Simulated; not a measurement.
# Li2Be2C: from a guess to a relaxed structure, part 2 of 3

The task: take a trial cell of Li2Be2C to zero force and stress.

DFT PBE, scalar-relativistic, plane waves, PAW. The steps go on from the part before.

## (4) A loose first relaxation

input.yaml: that of step 3 with these lines changed.

```diff
@@ -10,3 +10,3 @@
     - { symbol: Be, position: [0.25, 0.75, 0.5] }
-    - { symbol: C, position: [0.0, 0.0, 0.0], spin: 1.0 }
+    - { symbol: C, position: [0.0, 0.0, 0.0] }
 basis:
@@ -24,4 +24,6 @@
   eigenvalues: true
-  populations: true
-magnetization:
-  spin_polarized: true
+relax:
+  adjacent_minimum: "off"
+  f_tol: 0.04
+  max_steps: 70
+  cell: { stress_tol: 0.4 }
```

Command:

```
dft run input.yaml --threads 1 --pin off --max-ram 2048MiB --backend cpu --events-out ev --progress --plain --runs-dir out
```

The program printed:

```text
Warning: RAYON_NUM_THREADS=1 ignored (pool sized by the plan → 1); use --threads N
basis.fft_grid_basis auto: the FFT boxes are laid along the combinations [[1, 0, 1], [0, 1, 1], [0, 0, 1]] of the cell's own vectors, 3.280, 3.280 and 4.802 Å long. The dense box has 24×24×36 points. Along the cell's own vectors, as sized, it would have 36×36×36, 2.25 times as many. Of the 16 symmetry operations that the crystal satisfies within crystal.symmetry.tolerance (time reversal apart; of a slab, those that keep its plane) the dense box along the cell's own vectors carries 16, and the one as laid loses 12 of those. basis.fft_grid_basis: typed keeps the cell's own vectors: state it where this run's energies or levels are differenced outside the engine with another run's, or held beside a run that keeps those vectors.
Engine: dft, aarch64-unknown-linux-gnu
Pseudopotentials: kind: paw
Pseudopotential: Li, paw, valence charge 3, recommended cutoff 420 eV (normal), Li.paw
Pseudopotential: Be, paw, valence charge 2, recommended cutoff 420 eV (normal), Be.paw
Pseudopotential: C, paw, valence charge 4, recommended cutoff 420 eV (normal), C.paw
Functional definition: PBE
  parameter kappa = 0.804
  parameter beta = 0.06672455060314922
  exchange = pbe_x(kappa = kappa, mu = beta*pi^2/3)
  correlation = pbe_c(beta = beta)
Crystal: 5 atoms, lattice volume = 45.238 Å³
Basis set: ecut = 420 eV, 891 PW (Γ), FFT grids on a1+a3, a2+a3, a3, exchange–correlation on 48×48×72 points (8 copies of the dense FFT grid, shifted against one another)
Bands: 12, of which v1, the nominal top of the filled ones, is band 7 counted from 1 (6 counted from 0)
Symmetry: 16 space group operations
Space group: I4/mmm (ITA 139), of the structure as read, at distance tolerance 3.6e-5 Å
k-points: 59 of 512
Non-local potential: Li, projectors of the file, l = 0: 3, l = 1: 2, l = 2: 1
Non-local potential: Be, projectors of the file, l = 0: 2, l = 1: 2, l = 2: 1
Non-local potential: C, projectors of the file, l = 0: 2, l = 1: 2, l = 2: 1
PAW form: soft (Blöchl's): semilocal exchange-correlation on the pseudo side does not see the compensation charge
PAW one-centre angular grid: Li, 110 points (default); XC on 64 Gauss nodes
PAW one-centre angular grid: Be, 110 points (default); XC on 64 Gauss nodes
PAW one-centre angular grid: C, 110 points (default); XC on 64 Gauss nodes
Initial density: superposition of atomic densities (neutral atoms: chi_scale 0, normalization atom), corrected by the library's trained network
Initial wavefunctions: pseudopotential atomic-orbital guess
Functional: x = pbe(κ = 0.804, μ = 0.2195149727645171), c = pbe(β = 0.06672455060314922)
SCF iter   1: F=—  HF=-837.303155 eV  |F-HF|=—  |Δ(HF+E_count)|=         —  Δρ=8.65e-3  dr2=8.97e-2  ethr=1.77e-3  ⟨swp⟩=5.3  Hψ=4423  notcnv=0
preconditioner: auto → Kerker (q_TF=auto, 2.244 Å⁻¹)  [metal: Δε(μ)=0.001 eV  Ē_g=7.573 eV  σ=0.100 eV  W_gap=0.00  n_scr=10 (ndim 8)  ℏωp=17.5 eV  f_vac=0.000  D(μ)=1.33/eV (n_scr^D=10)]
SCF iter   2: F=—  HF=-837.290737 eV  |F-HF|=—  |Δ(HF+E_count)|=   1.24e-2  Δρ=4.04e-3  dr2=2.17e-2  ethr=6.41e-4  ⟨swp⟩=1.0  Hψ=1180  notcnv=0
SCF iter   3: F=—  HF=-837.285656 eV  |F-HF|=—  |Δ(HF+E_count)|=   5.08e-3  Δρ=1.23e-3  dr2=1.48e-3  ethr=1.55e-4  ⟨swp⟩=1.0  Hψ=671  notcnv=0
SCF iter   4: F=—  HF=-837.285195 eV  |F-HF|=—  |Δ(HF+E_count)|=   4.61e-4  Δρ=2.17e-4  dr2=2.98e-5  ethr=1.06e-5  ⟨swp⟩=2.1  Hψ=938  notcnv=0
SCF iter   5: F=—  HF=-837.285161 eV  |F-HF|=—  |Δ(HF+E_count)|=   3.36e-5  Δρ=4.93e-5  dr2=1.21e-6  ethr=2.13e-7  ⟨swp⟩=2.6  Hψ=995  notcnv=0
SCF iter   6: F=-837.285161 eV  HF=-837.285161 eV  |F-HF|=1.52e-9  |Δ(HF+E_count)|=   5.35e-8  Δρ=1.26e-5  dr2=7.99e-8  ethr=7.14e-10  ⟨swp⟩=6.5  Hψ=3358  notcnv=0
SCF 1 converged in 6 iterations: F = -837.285161 eV  dr2 = 7.99e-8
relax step   1: F+E_penalty+E_count = -837.28516144 eV  Δ(F+E_penalty+E_count) = +0.000e0 eV  max|allowed force component| = 3.983e0 eV/Å  Δτ_max = 0.0000 Å  P = +15.568 GPa  Ω = 45.238 Å³  (6 SCF iters, dr2 threshold 1.00e-7 eV, accepted)
Crystal: 5 atoms, lattice volume = 46.481 Å³
Basis set: ecut = 420 eV, 897 PW (Γ), FFT grids on a1+a3, a2+a3, a3, exchange–correlation on 48×48×72 points (8 copies of the dense FFT grid, shifted against one another)
Initial density: handed on by an earlier stage of this run
Initial wavefunctions: those handed on with the density
SCF iter   1: F=—  HF=-838.451102 eV  |F-HF|=—  |Δ(HF+E_count)|=         —  Δρ=2.77e-2  dr2=9.50e-1  ethr=3.10e-3  ⟨swp⟩=4.4  Hψ=3945  notcnv=0
preconditioner: auto → Kerker (q_TF=auto, 2.234 Å⁻¹)  [metal: Δε(μ)=0.066 eV  Ē_g=7.655 eV  σ=0.100 eV  W_gap=0.33  n_scr=10 (ndim 8)  ℏωp=17.2 eV  f_vac=0.000  D(μ)=0.50/eV (n_scr^D=0)]
SCF iter   2: F=—  HF=-838.322091 eV  |F-HF|=—  |Δ(HF+E_count)|=   1.29e-1  Δρ=1.23e-2  dr2=2.15e-1  ethr=3.10e-3  ⟨swp⟩=1.1  Hψ=1187  notcnv=0
SCF iter   3: F=—  HF=-838.280878 eV  |F-HF|=—  |Δ(HF+E_count)|=   4.12e-2  Δρ=2.58e-3  dr2=4.79e-3  ethr=1.54e-3  ⟨swp⟩=2.0  Hψ=871  notcnv=0  defer=30
SCF iter   4: F=—  HF=-838.279270 eV  |F-HF|=—  |Δ(HF+E_count)|=   1.61e-3  Δρ=6.65e-4  dr2=5.15e-4  ethr=3.42e-5  ⟨swp⟩=2.1  Hψ=1010  notcnv=0  defer=40
SCF iter   5: F=—  HF=-838.279151 eV  |F-HF|=—  |Δ(HF+E_count)|=   1.19e-4  Δρ=1.83e-4  dr2=3.72e-5  ethr=3.68e-6  ⟨swp⟩=2.7  Hψ=981  notcnv=0  defer=40
SCF iter   6: F=—  HF=-838.279087 eV  |F-HF|=—  |Δ(HF+E_count)|=   6.39e-5  Δρ=2.90e-5  dr2=6.89e-7  ethr=2.66e-7  ⟨swp⟩=1.0  Hψ=704  notcnv=0  defer=43
SCF iter   7: F=-838.279087 eV  HF=-838.279087 eV  |F-HF|=5.27e-9  |Δ(HF+E_count)|=   1.83e-8  Δρ=6.65e-6  dr2=2.48e-8  ethr=3.57e-9  ⟨swp⟩=6.8  Hψ=3047  notcnv=0
SCF 2 converged in 7 iterations: F = -838.279087 eV  dr2 = 2.48e-8
relax step   2: F+E_penalty+E_count = -838.27908691 eV  Δ(F+E_penalty+E_count) = -9.939e-1 eV  max|allowed force component| = 2.130e0 eV/Å  Δτ_max = 0.1410 Å  P = +7.488 GPa  Ω = 46.481 Å³  energy of the carried Pulay correction = -8.460e-4 eV  (7 SCF iters, dr2 threshold 5.00e-7 eV, accepted)
Crystal: 5 atoms, lattice volume = 47.958 Å³
Basis set: ecut = 420 eV, 955 PW (Γ), FFT grids on a1+a3, a2+a3, a3, exchange–correlation on 48×48×72 points (8 copies of the dense FFT grid, shifted against one another)
SCF iter   1: F=—  HF=-839.063131 eV  |F-HF|=—  |Δ(HF+E_count)|=         —  Δρ=3.23e-2  dr2=1.46e0  ethr=3.10e-3  ⟨swp⟩=4.3  Hψ=4020  notcnv=0
preconditioner: auto → Kerker (q_TF=auto, 2.222 Å⁻¹)  [metal: Δε(μ)=0.048 eV  Ē_g=7.676 eV  σ=0.100 eV  W_gap=0.25  n_scr=10 (ndim 8)  ℏωp=17.0 eV  f_vac=0.000  D(μ)=1.09/eV (n_scr^D=10)]
SCF iter   2: F=—  HF=-838.876066 eV  |F-HF|=—  |Δ(HF+E_count)|=   1.87e-1  Δρ=1.55e-2  dr2=3.85e-1  ethr=3.10e-3  ⟨swp⟩=1.5  Hψ=1212  notcnv=0  defer=5
SCF iter   3: F=—  HF=-838.802351 eV  |F-HF|=—  |Δ(HF+E_count)|=   7.37e-2  Δρ=3.11e-3  dr2=8.14e-3  ethr=2.75e-3  ⟨swp⟩=2.0  Hψ=850  notcnv=0  defer=8
SCF iter   4: F=—  HF=-838.799662 eV  |F-HF|=—  |Δ(HF+E_count)|=   2.69e-3  Δρ=6.29e-4  dr2=5.01e-4  ethr=5.81e-5  ⟨swp⟩=2.1  Hψ=1346  notcnv=0  defer=39
SCF iter   5: F=—  HF=-838.799519 eV  |F-HF|=—  |Δ(HF+E_count)|=   1.43e-4  Δρ=1.53e-4  dr2=3.14e-5  ethr=3.58e-6  ⟨swp⟩=2.0  Hψ=939  notcnv=0  defer=39
SCF iter   6: F=—  HF=-838.799300 eV  |F-HF|=—  |Δ(HF+E_count)|=   2.19e-4  Δρ=2.52e-5  dr2=3.33e-7  ethr=3.57e-9  ⟨swp⟩=5.2  Hψ=3280  notcnv=0
SCF iter   7: F=-838.799300 eV  HF=-838.799300 eV  |F-HF|=4.10e-9  |Δ(HF+E_count)|=   5.61e-9  Δρ=6.24e-6  dr2=2.10e-8  ethr=2.38e-9  ⟨swp⟩=2.2  Hψ=2291  notcnv=0
SCF 3 converged in 7 iterations: F = -838.799300 eV  dr2 = 2.10e-8
relax step   3: F+E_penalty+E_count = -838.79930033 eV  Δ(F+E_penalty+E_count) = -5.202e-1 eV  max|allowed force component| = 4.861e-1 eV/Å  Δτ_max = 0.1856 Å  P = +1.262 GPa  Ω = 47.958 Å³  energy of the carried Pulay correction = -1.822e-3 eV  (7 SCF iters, dr2 threshold 5.00e-7 eV, accepted)
[... from here on, the SCF cycles and remarks between the steps are left out ...]
relax step   4: F+E_penalty+E_count = -839.03347904 eV  Δ(F+E_penalty+E_count) = -2.342e-1 eV  max|allowed force component| = 2.583e-1 eV/Å  Δτ_max = 0.0104 Å  P = -0.110 GPa  Ω = 49.007 Å³  energy of the carried Pulay correction = -2.496e-3 eV  (6 SCF iters, dr2 threshold 5.00e-7 eV, accepted)
relax step   5: F+E_penalty+E_count = -839.30828965 eV  Δ(F+E_penalty+E_count) = -2.748e-1 eV  max|allowed force component| = 4.474e-1 eV/Å  Δτ_max = 0.0238 Å  P = -1.055 GPa  Ω = 49.524 Å³  energy of the carried Pulay correction = -2.823e-3 eV  (6 SCF iters, dr2 threshold 5.00e-7 eV, accepted)
relax step   6: F+E_penalty+E_count = -839.66378057 eV  Δ(F+E_penalty+E_count) = -3.555e-1 eV  max|allowed force component| = 4.932e-1 eV/Å  Δτ_max = 0.0130 Å  P = -1.740 GPa  Ω = 49.726 Å³  energy of the carried Pulay correction = -2.950e-3 eV  (6 SCF iters, dr2 threshold 5.00e-7 eV, accepted)
relax step   7: F+E_penalty+E_count = -840.11670555 eV  Δ(F+E_penalty+E_count) = -4.529e-1 eV  max|allowed force component| = 3.559e-2 eV/Å  Δτ_max = 0.0123 Å  P = -0.775 GPa  Ω = 48.967 Å³  energy of the carried Pulay correction = -2.471e-3 eV  (6 SCF iters, dr2 threshold 5.00e-7 eV, accepted)
relax step   8: F+E_penalty+E_count = -840.53706903 eV  Δ(F+E_penalty+E_count) = -4.204e-1 eV  max|allowed force component| = 3.149e-1 eV/Å  Δτ_max = 0.0177 Å  P = +1.278 GPa  Ω = 47.520 Å³  energy of the carried Pulay correction = -1.535e-3 eV  (6 SCF iters, dr2 threshold 5.00e-7 eV, accepted)
relax step   9: F+E_penalty+E_count = -840.83813879 eV  Δ(F+E_penalty+E_count) = -3.011e-1 eV  max|allowed force component| = 1.313e-1 eV/Å  Δτ_max = 0.0241 Å  P = +2.863 GPa  Ω = 46.887 Å³  energy of the carried Pulay correction = -1.117e-3 eV  (6 SCF iters, dr2 threshold 5.00e-7 eV, accepted)
relax step  10: F+E_penalty+E_count = -841.01945806 eV  Δ(F+E_penalty+E_count) = -1.813e-1 eV  max|allowed force component| = 9.332e-2 eV/Å  Δτ_max = 0.0149 Å  P = +3.219 GPa  Ω = 46.918 Å³  energy of the carried Pulay correction = -1.137e-3 eV  (6 SCF iters, dr2 threshold 5.00e-7 eV, accepted)
relax step  11: F+E_penalty+E_count = -841.10265502 eV  Δ(F+E_penalty+E_count) = -8.320e-2 eV  max|allowed force component| = 1.264e-1 eV/Å  Δτ_max = 0.0045 Å  P = -0.059 GPa  Ω = 49.033 Å³  energy of the carried Pulay correction = -2.513e-3 eV  (6 SCF iters, dr2 threshold 5.00e-7 eV, accepted)
relax step  12: F+E_penalty+E_count = -841.15168507 eV  Δ(F+E_penalty+E_count) = -4.903e-2 eV  max|allowed force component| = 1.161e-1 eV/Å  Δτ_max = 0.0159 Å  P = -1.026 GPa  Ω = 49.710 Å³  energy of the carried Pulay correction = -2.940e-3 eV  (6 SCF iters, dr2 threshold 5.00e-7 eV, accepted)
relax step  13: F+E_penalty+E_count = -841.16522937 eV  Δ(F+E_penalty+E_count) = -1.354e-2 eV  max|allowed force component| = 5.282e-2 eV/Å  Δτ_max = 0.0087 Å  P = +0.067 GPa  Ω = 49.076 Å³  energy of the carried Pulay correction = -2.540e-3 eV  (6 SCF iters, dr2 threshold 5.00e-7 eV, accepted)
relax step  14: F+E_penalty+E_count = -841.16551543 eV  Δ(F+E_penalty+E_count) = -2.861e-4 eV  max|allowed force component| = 5.240e-3 eV/Å  Δτ_max = 0.0034 Å  P = -0.003 GPa  Ω = 49.096 Å³  energy of the carried Pulay correction = -2.553e-3 eV  (6 SCF iters, dr2 threshold 1.74e-7 eV, accepted)
relax step  15: F+E_penalty+E_count = -841.43566172 eV  Δ(F+E_penalty+E_count) = -2.701e-1 eV  max|allowed force component| = 2.323e-2 eV/Å  Δτ_max = 0.0000 Å  P = +2.834 GPa  Ω = 49.096 Å³  stress off target by 8.74e0 GPa  SCF on the basis re-selected at this cell (its energy is not comparable with the rows above)  (7 SCF iters)
relax step  16: F+E_penalty+E_count = -841.51481407 eV  Δ(F+E_penalty+E_count) = -7.915e-2 eV  max|allowed force component| = 4.102e-2 eV/Å  Δτ_max = 0.0012 Å  P = +1.911 GPa  Ω = 50.158 Å³  energy of the carried Pulay correction = -7.905e-4 eV  (6 SCF iters, dr2 threshold 5.00e-7 eV, accepted)
relax step  17: F+E_penalty+E_count = -841.57788572 eV  Δ(F+E_penalty+E_count) = -6.307e-2 eV  max|allowed force component| = 1.978e-3 eV/Å  Δτ_max = 0.0061 Å  P = +1.578 GPa  Ω = 50.771 Å³  energy of the carried Pulay correction = -1.298e-3 eV  (7 SCF iters, dr2 threshold 5.00e-7 eV, accepted)
relax step  18: F+E_penalty+E_count = -841.63356213 eV  Δ(F+E_penalty+E_count) = -5.568e-2 eV  max|allowed force component| = 5.451e-3 eV/Å  Δτ_max = 0.0031 Å  P = +1.119 GPa  Ω = 51.378 Å³  energy of the carried Pulay correction = -1.840e-3 eV  (6 SCF iters, dr2 threshold 5.00e-7 eV, accepted)
relax step  19: F+E_penalty+E_count = -841.66962388 eV  Δ(F+E_penalty+E_count) = -3.606e-2 eV  max|allowed force component| = 6.989e-2 eV/Å  Δτ_max = 0.0049 Å  P = +1.468 GPa  Ω = 51.456 Å³  energy of the carried Pulay correction = -1.915e-3 eV  (6 SCF iters, dr2 threshold 5.00e-7 eV, accepted)
relax step  20: F+E_penalty+E_count = -841.68157463 eV  Δ(F+E_penalty+E_count) = -1.195e-2 eV  max|allowed force component| = 8.017e-2 eV/Å  Δτ_max = 0.0068 Å  P = +0.703 GPa  Ω = 52.556 Å³  energy of the carried Pulay correction = -3.008e-3 eV  (6 SCF iters, dr2 threshold 5.00e-7 eV, accepted)
relax step  21: F+E_penalty+E_count = -841.67493929 eV  Δ(F+E_penalty+E_count) = +6.635e-3 eV  max|allowed force component| = 2.004e-1 eV/Å  Δτ_max = 0.0352 Å  P = -0.039 GPa  Ω = 54.012 Å³  energy of the carried Pulay correction = -4.679e-3 eV  (7 SCF iters, dr2 threshold 5.00e-7 eV, rejected (line search))
relax step  22: F+E_penalty+E_count = -841.68381374 eV  Δ(F+E_penalty+E_count) = -2.239e-3 eV  max|allowed force component| = 8.697e-4 eV/Å  Δτ_max = 0.0117 Å  P = -0.026 GPa  Ω = 53.435 Å³  energy of the carried Pulay correction = -3.985e-3 eV  (8 SCF iters, accepted)
relax step  23: F+E_penalty+E_count = -841.70146742 eV  Δ(F+E_penalty+E_count) = -1.765e-2 eV  max|allowed force component| = 1.706e-3 eV/Å  Δτ_max = 0.0000 Å  P = +0.192 GPa  Ω = 53.435 Å³  stress off target by 6.94e-1 GPa  SCF on the basis re-selected at this cell (its energy is not comparable with the rows above)  (6 SCF iters)
relax step  24: F+E_penalty+E_count = -841.70236584 eV  Δ(F+E_penalty+E_count) = -8.984e-4 eV  max|allowed force component| = 1.410e-3 eV/Å  Δτ_max = 0.0036 Å  P = +0.055 GPa  Ω = 53.806 Å³  energy of the carried Pulay correction = -2.617e-4 eV  (6 SCF iters, dr2 threshold 5.00e-7 eV, accepted)
iter 1 solved again at ethr=3.54e-6 eV; its pass at ethr=3.10e-3 eV (dr2=4.96e-4 eV) is discarded
SCF iter   1: F=—  HF=-841.702799 eV  |F-HF|=—  |Δ(HF+E_count)|=         —  Δρ=4.67e-5  dr2=1.44e-7  ethr=3.54e-6  ⟨swp⟩=2.0  Hψ=5677  notcnv=0
eigensolver tolerance schedule: the retry pair's looser diagonalisation over-reported the residual by 3449.32 of it (diagonalisation noise at an unbounded share of the residual, at the tolerance the schedule requests for it); recorded, not acted on — ethr = c·dr2/N_el stays at c = 1.0e-1
preconditioner: auto → none  [insulator: Δε(μ)=0.119 eV  Ē_g=7.836 eV  σ=0.100 eV  W_gap=0.58  n_scr=4 (ndim 8)  ℏωp=16.0 eV  f_vac=0.000  D(μ)=0.97/eV (n_scr^D=4)  ε∞_Penn≈5.2]
SCF iter   2: F=—  HF=-841.702628 eV  |F-HF|=—  |Δ(HF+E_count)|=   1.72e-4  Δρ=2.39e-5  dr2=7.66e-8  ethr=1.03e-9  ⟨swp⟩=2.2  Hψ=1128  notcnv=0
SCF iter   3: F=—  HF=-841.702629 eV  |F-HF|=—  |Δ(HF+E_count)|=   1.47e-6  Δρ=1.45e-5  dr2=2.41e-8  ethr=5.47e-10  ⟨swp⟩=1.1  Hψ=719  notcnv=0
iter 4 did not close the SCF: its close was put off for the readings that it lacked (scf_convergence_deferred on its scf_iter line)
SCF iter   4: F=-841.702630 eV  HF=-841.702630 eV  |F-HF|=1.36e-7  |Δ(HF+E_count)|=   7.63e-7  Δρ=5.70e-6  dr2=3.15e-9  ethr=1.72e-10  ⟨swp⟩=1.0  Hψ=708  notcnv=0
iter 5 did not close the SCF: its close was put off for the readings that it lacked (scf_convergence_deferred on its scf_iter line)
SCF iter   5: F=-841.702630 eV  HF=-841.702630 eV  |F-HF|=6.62e-9  |Δ(HF+E_count)|=   1.32e-7  Δρ=1.30e-6  dr2=1.65e-10  ethr=2.25e-11  ⟨swp⟩=2.0  Hψ=833  notcnv=0
SCF iter   6: F=-841.702630 eV  HF=-841.702630 eV  |F-HF|=7.04e-11  |Δ(HF+E_count)|=   6.65e-9  Δρ=1.36e-7  dr2=7.53e-13  ethr=1.18e-12  ⟨swp⟩=1.3  Hψ=2014  notcnv=0
SCF 25 converged in 6 iterations: F = -841.702630 eV  dr2 = 7.53e-13
relax step  25: F+E_penalty+E_count = -841.70263026 eV  Δ(F+E_penalty+E_count) = -2.644e-4 eV  max|allowed force component| = 1.410e-3 eV/Å  Δτ_max = 0.0000 Å  P = +0.057 GPa  Ω = 53.806 Å³  stress off target by 1.34e-1 GPa  SCF on the basis re-selected at this cell (its energy is not comparable with the rows above)  (6 SCF iters)
basis re-selected at this cell: Δ(F+E_penalty+E_count) = -2.644e-4 eV, ΔP = +0.002 GPa vs the last step (what re-selecting the basis moved, of the pressure what is left beyond the Pulay correction that the steps carried, after the strain that the cell walked since its last selection, with what the two solves' SCF thresholds leave and, on support functions, any second-order correction that the steps lacked; it is no measure of the basis error at this ecutwfc). This SCF's stress stands 1.34e-1 GPa from its target on what of the cell is left free (relax.cell.stress_tol is 4.00e-1 GPa) and its largest allowed force component is 1.41e-3 eV/Å (relax.f_tol is 4.00e-2 eV/Å): within both
SCF converged after 6 iterations
Free energy (F): -841.702630 eV
Harris-Foulkes:  -841.702630 eV  (|F-HF|=7.04e-11)
Internal energy: -841.697803 eV  (E = F + TS)
E sigma→0 (E₀):  -841.700216 eV
Entropy (-TS):   -0.004828 eV (-0.966 meV/atom)
Fermi energy:    3.835976 eV
--- Per-component energies (eV) ---
  E_band       = -165.553729
  E_kinetic    = 163.766471
  E_local      = -403.051372  (includes V_loc(G=0)·N_el)
  E_nonlocal   = -28.079346
  E_hartree    = 129.698048
  E_xc         = -105.572579
  E_vxc        = -124.097898  (∫ρ·V_xc dr)
  E_paw        = -259.423668  (= ΣΔE_a)
  E_vpaw       = -33.487689  (= ΣTr[D̂ρ^β])
  E_aug_tail   = 0.000009  (compensation charges beyond the density's cutoff)
  E_ewald      = -339.035367
  E_smearing   = -0.004828  (= −TS)
  E_closure    = 0.000000  (closes the sum)
  Σ components = -841.702630   (vs F -841.702630, Δ=0.00e0)
--- Forces (eV/Å), atoms counted from 1 ---
  atom   1  Li     0.00000000    -0.00000000    -0.00141005
  atom   2  Li     0.00000000     0.00000000     0.00141005
  atom   3  Be    -0.00000000     0.00000000     0.00000000
  atom   4  Be     0.00000000    -0.00000000     0.00000000
  atom   5  C      0.00000000     0.00000000     0.00000000
  max |Σ_I F_I| component: 1.03e-18 eV/Å
--- Stress (GPa, compression-positive) ---
        0.019075      -0.000000       0.000000
       -0.000000       0.019075       0.000000
        0.000000       0.000000       0.133884
  P = ⅓ Tr σ = 0.0573 GPa (0.573 kbar)
--- Band table (eV; the first three rows and the last of 59) ---
  k-point 0: bands = ["-41.0227", "-40.9890", "-6.7441", "-4.0100", "-0.2008", "3.0215", "6.4276", "6.4276", "7.4783", "8.0156", "8.0156", "13.6325"]
  k-point 1: bands = ["-41.0145", "-40.9816", "-6.3543", "-3.5700", "0.3100", "3.3294", "5.3630", "5.5751", "5.9393", "7.9112", "7.9298", "13.9576"]
  k-point 2: bands = ["-40.9952", "-40.9640", "-5.2291", "-2.3000", "1.7404", "3.1446", "3.4744", "4.0440", "4.4683", "7.5573", "8.8413", "11.1773"]
  k-point 58: bands = ["-41.0227", "-40.9890", "-6.7358", "-4.0773", "0.3618", "1.9865", "6.4213", "6.4213", "8.0296", "8.0296", "9.3778", "11.4202"]
--- Relaxed structure (22 steps of the walk, 21 accepted, 3 SCFs on fresh bases) ---
  F+E_penalty+E_count = -841.70263026 eV   max|allowed force component| = 1.410e-3 eV/Å   (the final SCF, on the basis selected at the relaxed cell)
  cell:  # Å, volume = 53.8056 Å³
    - [-1.3468398257167806, 1.3468398257167806, 7.415423696071761]
    - [1.3468398257167806, -1.3468398257167806, 7.415423696071761]
    - [1.3468398257167806, 1.3468398257167806, -7.415423696071761]
  atoms:
    - { symbol: Li, position: [0.5827456275261841, 0.5827456275261841, 2.0560696948705145e-34] }
    - { symbol: Li, position: [0.41725437247381575, 0.41725437247381575, 2.011427209732004e-34] }
    - { symbol: Be, position: [0.75, 0.25000000000000006, 0.5] }
    - { symbol: Be, position: [0.25000000000000006, 0.75, 0.5] }
    - { symbol: C, position: [-8.251200766541289e-19, -8.251200766541287e-19, 1.5539199634622747e-34] }
```

It took 56 s on 1 thread of Arm Neoverse V2, shared host; peak memory 0.33 GiB.

The steps of the relaxation:

| step | E - E(step 1) (eV/cell) | largest force component (eV/Å) | pressure (GPa) | volume (Å³) |
| --- | --- | --- | --- | --- |
| 1 | 0.0000 | 3.9834 | 15.57 | 45.24 |
| 2 | -0.9939 | 2.1296 | 7.49 | 46.48 |
| 3 | -1.5141 | 0.4861 | 1.26 | 47.96 |
| 4 | -1.7483 | 0.2583 | -0.11 | 49.01 |
| 5 | -2.0231 | 0.4474 | -1.05 | 49.52 |
| 6 | -2.3786 | 0.4932 | -1.74 | 49.73 |
| 7 | -2.8315 | 0.0356 | -0.77 | 48.97 |
| 8 | -3.2519 | 0.3149 | 1.28 | 47.52 |
| 9 | -3.5530 | 0.1313 | 2.86 | 46.89 |
| 10 | -3.7343 | 0.0933 | 3.22 | 46.92 |
| 11 | -3.8175 | 0.1264 | -0.06 | 49.03 |
| 12 | -3.8665 | 0.1161 | -1.03 | 49.71 |
| 13 | -3.8801 | 0.0528 | 0.07 | 49.08 |
| 14 | -3.8804 | 0.0052 | 0.00 | 49.10 |
| 15 | -4.1505 | 0.0232 | 2.83 | 49.10 |
| 16 | -4.2297 | 0.0410 | 1.91 | 50.16 |
| 17 | -4.2927 | 0.0020 | 1.58 | 50.77 |
| 18 | -4.3484 | 0.0055 | 1.12 | 51.38 |
| 19 | -4.3845 | 0.0699 | 1.47 | 51.46 |
| 20 | -4.3964 | 0.0802 | 0.70 | 52.56 |
| 21 | -4.3898 | 0.2004 | -0.04 | 54.01 |
| 22 | -4.3987 | 0.0009 | -0.03 | 53.44 |
| 23 | -4.4163 | 0.0017 | 0.19 | 53.44 |
| 24 | -4.4172 | 0.0014 | 0.06 | 53.81 |
| 25 | -4.4175 | 0.0014 | 0.06 | 53.81 |

Step 1 is the start. Steps 15, 23, 25 each repeat the geometry before them on a plane-wave basis chosen anew, so the energy can jump there without any move. Step 21 was tried and not accepted.

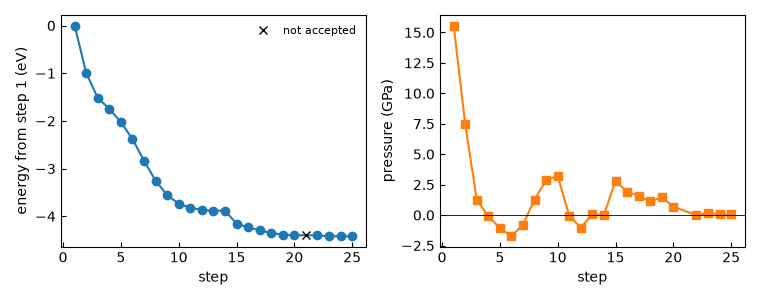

Energy and pressure along the relaxation.

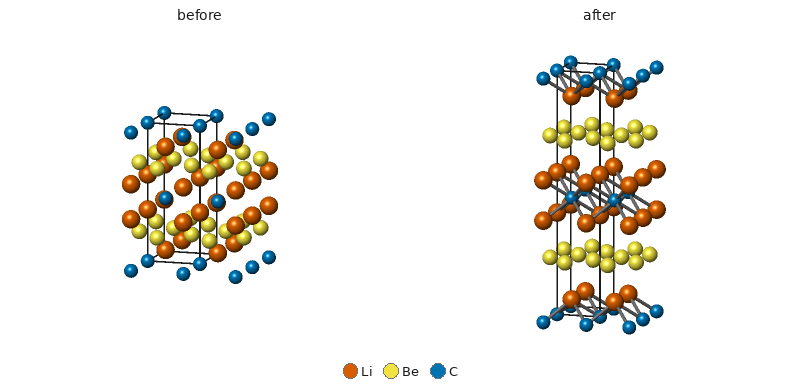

Before and after, at one scale.

Lengths and angles in the start's conventional setting:

|  | before | after | change |
| --- | --- | --- | --- |
| a (Å) | 3.280 | 2.694 | -17.9 % |
| b (Å) | 3.280 | 2.694 | -17.9 % |
| c (Å) | 8.410 | 14.831 | +76.4 % |
| volume (Å³/atom) | 9.05 | 10.76 | +18.9 % |
| shortest distance (Å) | 1.940 | 1.905 | -1.8 % |
| space group (0.01 Å) | I4/mmm | I4/mmm | same |

Forces and stress were held to the start's 16 operations: a distortion of lower symmetry was not tested.

(Part 2 of 3 ends here.)
